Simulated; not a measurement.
AlNi: single-point calculation

- system: AlNi (Pm-3m, 2 atoms in the cell)
- method: DFT, PBEsol, plane waves, PAW, no spin polarisation

The structure derives from a Materials Project entry.

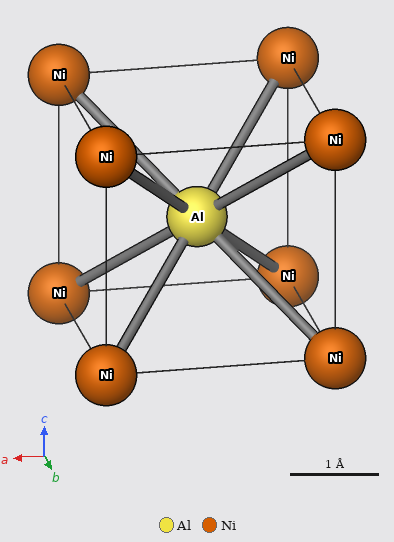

Fig. 1: The structure as given in the input (ball-and-stick view of the cell of the calculation, seen at an oblique angle).

Input
```yaml
crystal:
  lattice:
    - [2.6853342251, 0.0, 0.0]
    - [0.0, 2.6853342251, 0.0]
    - [0.0, 0.0, 2.6853342251]
  atoms:
    - { symbol: Al, position: [0.5, 0.5, 0.5] }
    - { symbol: Ni, position: [0.0, 0.0, 0.0] }
basis:
  ecutwfc: 420
kpoints:
  mp_grid: { grid: [16, 16, 16] }
hamiltonian:
  xc: pbesol
scf:
  occupations: { method: fermi_dirac, width: 0.025 }
output:
  forces: true
  eigenvalues: true
  stress: true
```

Machine: 1 thread of Intel Xeon @ 2.50GHz (Skylake/Cascade Lake), 192 GiB of memory available, shared host.

Command:
```bash
dft run input.yaml --threads 1 --pin off --max-ram 2560MiB --backend cpu --events-out ev --progress --plain --runs-dir out
```

What the program printed
```
Engine: dft, x86_64-unknown-linux-gnu
Pseudopotentials: kind: paw
Pseudopotential: Al, paw, valence charge 3, recommended cutoff 420 eV (normal), Al.paw
Pseudopotential: Ni, paw, valence charge 18, recommended cutoff 420 eV (normal), Ni.paw
Functional definition: PBEsol
  exchange = pbesol_x
  correlation = pbesol_c
Crystal: 2 atoms, lattice volume = 19.364 Å³
Basis set: ecut = 420 eV, 389 PW (Γ), exchange–correlation on 36×36×36 points (8 copies of the dense FFT grid, shifted against one another)
Bands: 15, of which v1, the nominal top of the filled ones, is band 11 counted from 1 (10 counted from 0)
Symmetry: 48 space group operations
Space group: Pm-3m (ITA 221), of the structure as read, at distance tolerance 2.7e-5 Å
k-points: 165 of 4096
Non-local potential: Al, projectors of the file, l = 0: 2, l = 1: 2, l = 2: 1
Non-local potential: Ni, projectors of the file, l = 0: 3, l = 1: 2, l = 2: 3, l = 3: 1
PAW form: soft (Blöchl's): semilocal exchange-correlation on the pseudo side does not see the compensation charge
PAW frozen core: Al, regenerated for the run's functional, and the local potential with it (the file was generated under x = pbe(κ = 0.804, μ = 0.2195149727645171), c = pbe(β = 0.06672455060314922))
PAW frozen core: Ni, regenerated for the run's functional, and the local potential with it (the file was generated under x = pbe(κ = 0.804, μ = 0.2195149727645171), c = pbe(β = 0.06672455060314922))
PAW one-centre angular grid: Al, 110 points (default); XC on 64 Gauss nodes
PAW one-centre angular grid: Ni, 590 points (default); XC on 64 Gauss nodes
Initial density: superposition of atomic densities (neutral atoms: chi_scale 0, normalization atom), corrected by the library's trained network
Initial wavefunctions: pseudopotential atomic-orbital guess
Functional: x = pbesol(κ = 0.804, μ = 0.12345679012345678), c = pbesol(β = 0.046)
SCF iter   1: F=—  HF=-6330.340550 eV  |F-HF|=—  |Δ(HF+E_count)|=         —  Δρ=2.80e-2  dr2=9.00e-2  ethr=1.77e-3  ⟨swp⟩=5.5  Hψ=12136  notcnv=0
preconditioner: auto → none  [insulator: Δε(μ)=0.078 eV  Ē_g=11.406 eV  σ=0.025 eV  W_gap=0.65  n_scr=6 (ndim 8)  ℏωp=30.4 eV  f_vac=0.000  D(μ)=0.61/eV (n_scr^D=6)  ε∞_Penn≈8.1]
SCF iter   2: F=—  HF=-6330.327649 eV  |F-HF|=—  |Δ(HF+E_count)|=   1.29e-2  Δρ=4.17e-3  dr2=2.72e-3  ethr=4.28e-4  ⟨swp⟩=2.0  Hψ=4475  notcnv=0  defer=56
SCF iter   3: F=—  HF=-6330.327187 eV  |F-HF|=—  |Δ(HF+E_count)|=   4.62e-4  Δρ=1.42e-3  dr2=2.98e-4  ethr=1.29e-5  ⟨swp⟩=1.2  Hψ=2557  notcnv=0  defer=56
SCF iter   4: F=—  HF=-6330.327140 eV  |F-HF|=—  |Δ(HF+E_count)|=   4.65e-5  Δρ=9.10e-5  dr2=6.18e-7  ethr=1.42e-6  ⟨swp⟩=1.5  Hψ=2779  notcnv=0  defer=56
SCF iter   5: F=—  HF=-6330.327002 eV  |F-HF|=—  |Δ(HF+E_count)|=   1.39e-4  Δρ=1.77e-5  dr2=2.63e-8  ethr=4.76e-10  ⟨swp⟩=4.8  Hψ=12572  notcnv=0
SCF iter   6: F=-6330.327002 eV  HF=-6330.327002 eV  |F-HF|=1.05e-10  |Δ(HF+E_count)|=   1.03e-8  Δρ=6.22e-7  dr2=5.06e-11  ethr=1.25e-10  ⟨swp⟩=2.8  Hψ=8513  notcnv=0
SCF 1 converged in 6 iterations: F = -6330.327002 eV  dr2 = 5.06e-11
  greatest PAW one-centre occupation: 1.001 electrons in one spin orbital (limit 2), on the Ni atom at site 1 (counted from 0), in its partial waves of l = 1
SCF converged after 6 iterations
Free energy (F): -6330.327002 eV
Harris-Foulkes:  -6330.327002 eV  (|F-HF|=1.05e-10)
Internal energy: -6330.325645 eV  (E = F + TS)
E sigma→0 (E₀):  -6330.326323 eV
Entropy (-TS):   -0.001357 eV (-0.679 meV/atom)
Fermi energy:    17.827973 eV
--- Per-component energies (eV) ---
  E_band       = -268.481028
  E_kinetic    = 320.665127
  E_local      = -4144.288349  (includes V_loc(G=0)·N_el)
  E_nonlocal   = 648.602421
  E_hartree    = 1791.711849
  E_xc         = -129.637253
  E_vxc        = -145.951905  (∫ρ·V_xc dr)
  E_paw        = -2052.165238  (= ΣΔE_a)
  E_vpaw       = -530.932101  (= ΣTr[D̂ρ^β])
  E_aug_tail   = 0.000557  (compensation charges beyond the density's cutoff)
  E_ewald      = -2765.431188
  E_core_change = 0.216428  (= ΣΔE_core)
  E_smearing   = -0.001357  (= −TS)
  E_closure    = 0.000000  (closes the sum)
  Σ components = -6330.327002   (vs F -6330.327002, Δ=0.00e0)
--- Forces (eV/Å), atoms counted from 1 ---
  atom   1  Al     0.00000000    -0.00000000    -0.00000000
  atom   2  Ni     0.00000000     0.00000000     0.00000000
  max |Σ_I F_I| component: 1.00e-30 eV/Å
--- Stress (GPa, compression-positive) ---
       49.984228      -0.000000       0.000000
       -0.000000      49.984228       0.000000
        0.000000       0.000000      49.984228
  P = ⅓ Tr σ = 49.9842 GPa (499.842 kbar)
--- Band table (eV; the first three rows and the last of 165) ---
  k-point 0: bands = ["-85.7124", "-46.2602", "-46.2602", "-46.2602", "5.0473", "13.4177", "13.4177", "15.8101", "15.8101", "15.8101", "24.2959", "24.2959", "24.2959", "26.6586", "26.6586"]
  k-point 1: bands = ["-85.7122", "-46.2623", "-46.2600", "-46.2600", "5.1310", "13.4176", "13.4411", "15.7682", "15.7682", "15.8148", "23.3488", "24.4056", "24.4056", "26.6469", "27.5566"]
  k-point 2: bands = ["-85.7118", "-46.2684", "-46.2596", "-46.2596", "5.3809", "13.4028", "13.5084", "15.6526", "15.6526", "15.8284", "21.7950", "24.7247", "24.7247", "26.6121", "28.9548"]
  k-point 164: bands = ["-85.7000", "-46.3055", "-46.3055", "-46.3055", "12.5449", "12.5449", "12.5449", "16.5721", "16.5721", "19.5997", "19.5997", "19.5997", "23.3296", "23.3296", "23.3296"]
```

Summary

- outcome: converged
- space group (tolerance 0.01 Å): Pm-3m (221)
- electrons treated: 21
- free energy: −6330.3270 eV
- Fermi energy: 17.828 eV
- gap on the k-point mesh: none (metallic)
- pressure: 49.98 GPa
- largest force (length of the vector): under 0.001 eV/Å
- wall time: 6 s
- peak memory: 0.39 GiB

Remarks

Settings chosen away from the usual ones: scf.occupations.method set to fermi_dirac (from gaussian); scf.occupations.width set to 0.025 (from 0.1). The run has no spin polarisation, so a magnetic state may lie lower. The cell is under a pressure of 50 GPa at this level, so it is not at its equilibrium volume.
